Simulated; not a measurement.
# ZnGeAs₂: crystal structure

ZnGeAs₂ in the tetragonal space group I4̄2d, with a = 5.654 Å and c = 11.188 Å. This is the relaxed structure, by PBEsol.

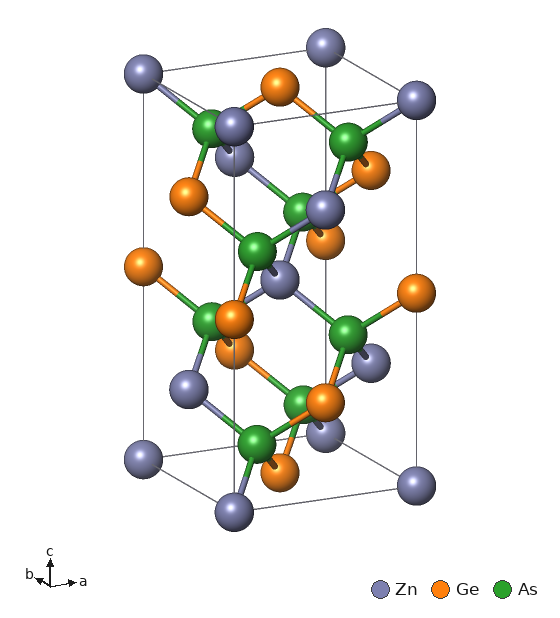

The picture shows more atoms than one cell owns: a corner is shared by eight cells, an edge by four and a face by two. That gives:

| element | place | drawn | share of each | atoms |
| --- | --- | --- | --- | --- |
| Zn | at a corner | 8 | 1/8 | 1 |
| Zn | on a face | 4 | 1/2 | 2 |
| Zn | inside | 1 | 1 | 1 |
| Ge | on an edge | 4 | 1/4 | 1 |
| Ge | on a face | 6 | 1/2 | 3 |
| As | inside | 8 | 1 | 8 |

So the cell holds 4 Zn, 4 Ge and 8 As, which is four formula units of ZnGeAs₂.

Its volume is 357.67 Å³ and the atoms in it weigh 1151.41 u, so the density is 1151.41 × 1.6605 / 357.67 = 5.35 g/cm³.

Run time: 75 s on 8 threads of Arm Neoverse V2, shared host (cell relaxation, PBEsol, ZnGeAs2, 8 atoms, k-mesh 10×10×10, cutoff 420 eV).
